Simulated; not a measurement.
## Sr4P2O: an electron-density study

Space group I4/mmm. The cell comes from a database of computed structures, not from a measurement.

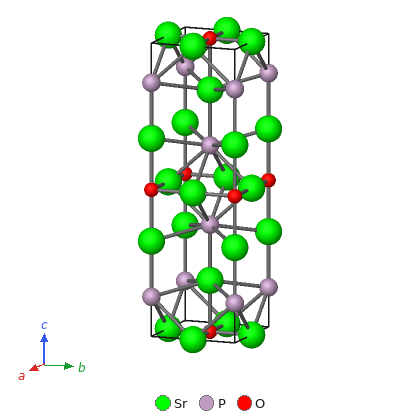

The conventional cell.

Input file:

```
crystal:
  lattice:
    - [0.0, -4.8142556572, 0.0]
    - [4.8142556572, 0.0, 0.0]
    - [-2.4071278286, 2.4071278286, 7.9976889087]
  atoms:
    - { symbol: Sr, position: [0.67506155, 0.67506155, 0.3501231] }
    - { symbol: Sr, position: [0.32493845, 0.32493845, 0.6498769] }
    - { symbol: Sr, position: [0.5, 0.0, 0.0] }
    - { symbol: Sr, position: [0.0, 0.5, 0.0] }
    - { symbol: P, position: [0.86494352, 0.86494352, 0.72988704] }
    - { symbol: P, position: [0.13505648, 0.13505648, 0.27011296] }
    - { symbol: O, position: [0.5, 0.5, 0.0] }
basis:
  ecutwfc: 420
  fft_grid_basis: typed
kpoints:
  mp_grid: { grid: [6, 6, 6] }
hamiltonian:
  xc: pbe
scf:
  occupations: { method: gaussian, width: 0.05 }
output:
  forces: true
  stress: true
  eigenvalues: true
  bader: true
  write_density: true
  volumetric_format: npy
  elf: true
```

Launched as:

```sh
dft run input.yaml --threads 2 --pin off --max-ram 4096MiB --backend cpu --events-out ev --progress --plain --runs-dir out
```

The picture shows the conventional cell (a = 4.81 Å, b = 4.81 Å, c = 16.00 Å, α = 90.00°, β = 90.00°, γ = 90.00°).

These are results of an electronic-structure code, DFT PBE, scalar-relativistic, plane waves, PAW, not measurements.

Core electrons are frozen (PAW), so the maps are meaningful between the atoms, not at the nuclei.

## 1. Bonding charge

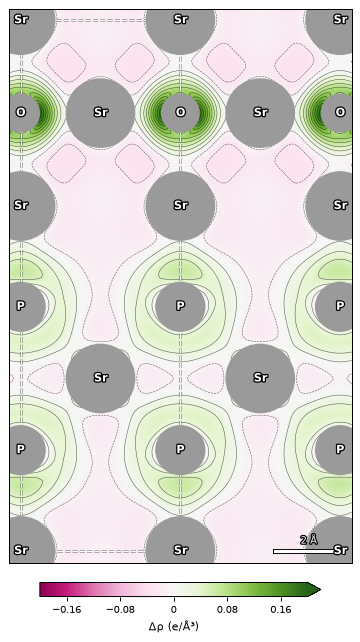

Deformation density (self-consistent density less superposed neutral spherical atoms): a map on the (100) plane of the conventional cell, with grey discs over the atomic cores. Cores are masked to 1.0 Å (Sr), 0.8 Å (P) and 0.6 Å (O).

Where does charge go when the atoms form this crystal?

Answer. O–Sr (2.41 Å): Δρ is +0.03 e/Å³ at the midpoint (close to a masked core, so read it with care). P–Sr (3.04 Å): Δρ is +0.04 e/Å³ at the midpoint. Sr–Sr (3.40 Å): Δρ is −0.04 e/Å³ at the midpoint (this contact isn't in the plane drawn). Over the whole cell, outside the masked cores, the largest gain lies at the edge of the masked core of O, and the largest loss, 0.04 e/Å³, lies 1.7 Å from a strontium nucleus and 1.8 Å from an oxygen one. In all about 0.26 e an atom is rearranged against the free atoms. Bader charges: Sr +1.38, P −2.01 and O −1.49 e.

## 2. One group of states

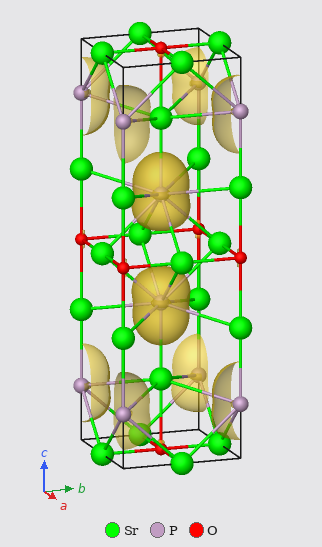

Density of the Kohn–Sham states from −0.6 to 0.0 eV about the valence-band maximum (the top of the valence band), scaled to one electron a cell: yellow surface at 0.015 1/Å³, in the conventional cell seen slightly off an axis.

What is the character of these states?

Answer. Löwdin projections on the PAW files' atomic orbitals give P 3p (95 %). In space (atomic cells sized by Bader volumes) the density divides as P about 85 %, Sr about 15 % and O little. It nearly vanishes midway along the shortest O–Sr contact.

## 3. Taking out a sublattice

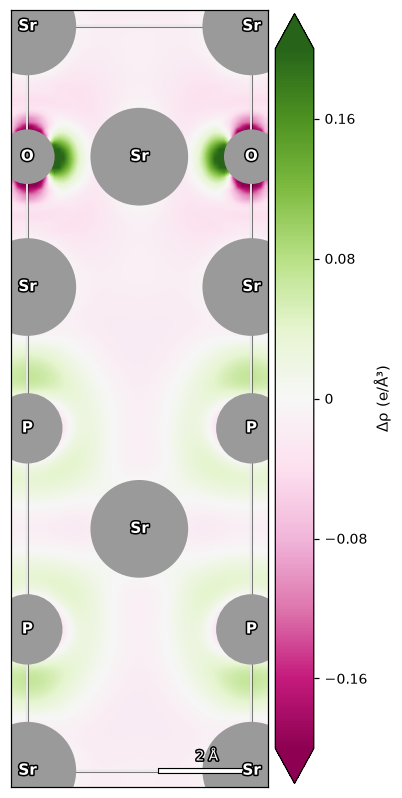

Density of the crystal less the densities of its Sr sublattice and of the rest (P and O), each computed alone with the atoms in place (the rest with spin, the Sr sublattice without): a map on the (100) plane of the conventional cell, with grey discs over the atomic cores. Cores are masked to 1.0 Å (Sr), 0.8 Å (P) and 0.6 Å (O).

What does the difference density show?

Answer. Over the whole cell, outside the masked cores, the largest gain lies at the edge of the masked core of O, and the largest loss lies at the edge of the masked core of O.
About 0.4 e is rearranged for each Sr atom.
By Bader's partition Sr carries +1.38 e, so it gives electrons to the rest.

What is E(crystal) − E(Sr sublattice) − E(rest) for each Sr atom?

Answer. E(crystal) − E(Sr sublattice) − E(rest) is −5.7 eV for each Sr atom (negative: bound). The references are the frozen sublattices, not the elements, so this isn't a formation energy. A moment in a sublattice run without spin would make it less negative.

## 4. Moving an atom

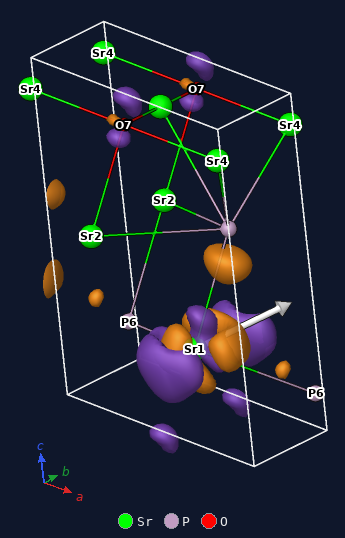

Sr1 was moved by 0.05 Å roughly along [2 2 1] in the axes of the cell drawn (arrow, not to scale). Change of the density less the rigid motion of the neutral atom's own density: orange surfaces at +0.0015 and purple ones at −0.0015 e/Å³, in the cell of the calculation (origin moved) seen slightly off an axis.

Describe the electronic response.

Answer. About 0.03 e is rearranged in the cell. Outside the cores the largest gain lies at the edge of the masked core of Sr, and the largest loss lies there too, on other sides.

What restoring force does the calculation give for this move?

Answer. The force on it changes by 0.13 eV/Å along the move, against it: a stiffness of about 2.5 eV/Å² for this sublattice shift.

Run times: 58 s (base cell), 14 s (state densities), 31 s (the rest), 55 s (sublattice Sr) and 110 s (moved atom), on 2 threads of AMD EPYC (Zen 3) (shared host).
